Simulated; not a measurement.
## ZnNi₃: an electron-density study

Space group I4/mmm; spin-polarised. Net moment 1.6 μB in the 4-atom cell of the calculation; other magnetic orders weren't tried. r2SCAN tends to overestimate the moments of metals. The cell comes from a database of computed structures, not from a measurement.

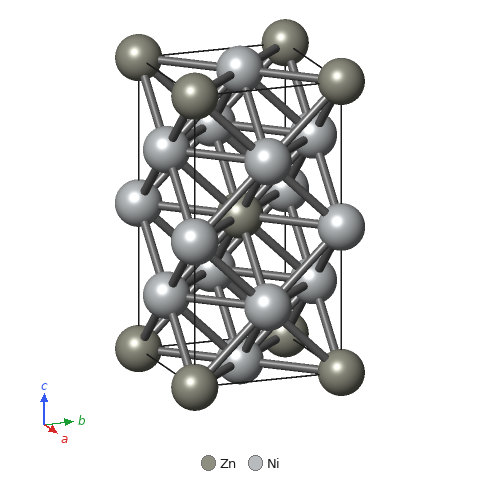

The conventional cell.

The calculation's input:

```
crystal:
  lattice:
    - [3.58193114, 0.0, 0.0]
    - [0.0, 3.58193114, 0.0]
    - [-1.79096557, -1.79096557, 3.4425483]
  atoms:
    - { symbol: Zn, position: [0.0, 0.0, 0.0] }
    - { symbol: Ni, position: [0.25, 0.75, 0.5], spin: 2.0 }
    - { symbol: Ni, position: [0.75, 0.25, 0.5], spin: 2.0 }
    - { symbol: Ni, position: [0.5, 0.5, 0.0], spin: 2.0 }
magnetization:
  spin_polarized: true
basis:
  ecutwfc: 500
  fft_grid_basis: typed
kpoints:
  mp_grid: { grid: [10, 10, 10] }
hamiltonian:
  xc: r2scan
  pseudopotentials: { kind: paw }
scf:
  occupations: { method: gaussian, width: 0.05 }
output:
  forces: true
  stress: true
  eigenvalues: true
  bader: true
  write_density: true
  volumetric_format: npy
  populations: true
  elf: true
```

Command:

```sh
dft run input.yaml --threads 2 --pin off --max-ram 4096MiB --backend cpu --events-out ev --progress --plain --runs-dir out
```

The picture shows the conventional cell (a = 3.58 Å, b = 3.58 Å, c = 6.89 Å, α = 90.00°, β = 90.00°, γ = 90.00°).

Method: DFT r2SCAN, scalar-relativistic, plane waves, PAW.

Core electrons are frozen (PAW), so the maps are meaningful between the atoms, not at the nuclei.

### 1. Bonding charge

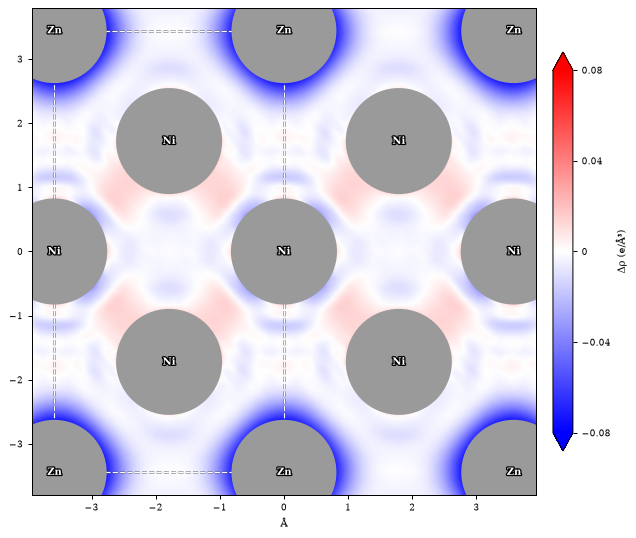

*Density of the crystal less the sum of free-atom densities: a map on the (010) plane of the conventional cell, with grey discs over the atomic cores. Cores are masked to 0.8 Å (Zn) and 0.8 Å (Ni).*

Q: Where does charge go when the atoms form this crystal?

A: Ni–Zn (2.48 Å): Δρ is about zero at the midpoint.
- Ni–Ni (2.48 Å): Δρ is +0.014 e/Å³ at the midpoint.
- Over the whole cell, outside the masked cores, the largest gain, 0.02 e/Å³, lies 1.5 Å from a nickel nucleus and 1.6 Å from a zinc one, and the largest loss lies at the edge of the masked core of Zn.
- The rearranged charge, half the integral of |Δρ|, is about 0.12 e an atom.
- Bader charges: Zn +0.28 and Ni −0.12 to −0.05 e. Among metals such charges hang on how the charge between the atoms is shared out.

### 2. States by energy

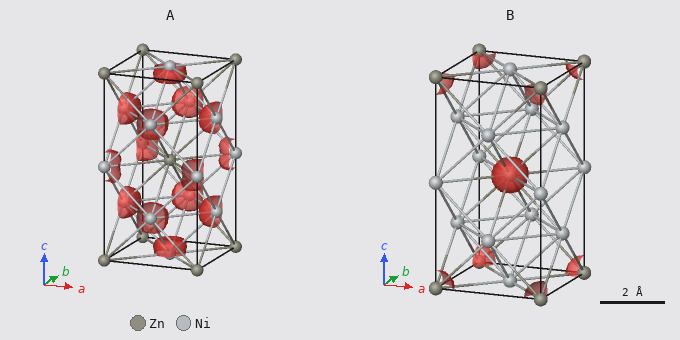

ZnNi₃: densities of the states in two energy windows, as isosurfaces (each at a level of its own) in the conventional cell.

Q: Match the panels to the energy ranges (zero at the Fermi level): −10.4 to −6.9 eV and 0.0 to +1.2 eV.

A: Panel A: 0.0 to +1.2 eV, the empty states just over the Fermi level, mainly Ni 3d (80 %) and Ni 4s (15 %).
Panel B: −10.4 to −6.9 eV, the lower third of the occupied valence band, mainly Zn 3d (85 %) and Ni 4s (10 %).
The characters are Löwdin shares on a minimal set of atomic orbitals.

### 3. Change of volume

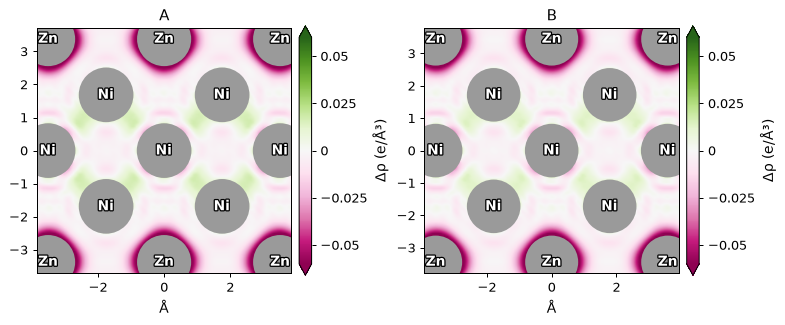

ZnNi₃: deformation density on the (100) plane of the conventional cell at two volumes, with the same fractional coordinates and one colour scale. Grey discs cover the cores. Panel A has 94 % of the volume of panel B.

Q: What changes between the database cell and the scaled one?

A: From B to A, Ni–Zn goes from 2.48 to 2.43 Å, and Δρ at its midpoint stays at about zero.
From B to A, Ni–Ni goes from 2.48 to 2.43 Å, and Δρ at its midpoint from +0.014 to +0.017 e/Å³.
The pressure is 0 GPa in B and 14 GPa in A.
The rearranged charge is 0.12 e an atom in B and 0.11 e in A.
The net moment is 1.60 μB a cell in B and 1.52 μB in A.

### 4. Putting it together

The two pressures give a mean stiffness −ΔP/Δln V of about 221 GPa over this range, with the atoms held at their fractional positions.

Run times: 3 timed runs behind this (inputs of 4 atoms) took 42 s to 2.4 min of wall time each, on 2 threads of Arm Neoverse N1. The hosts were shared, so the times are rough. The program was a development build.
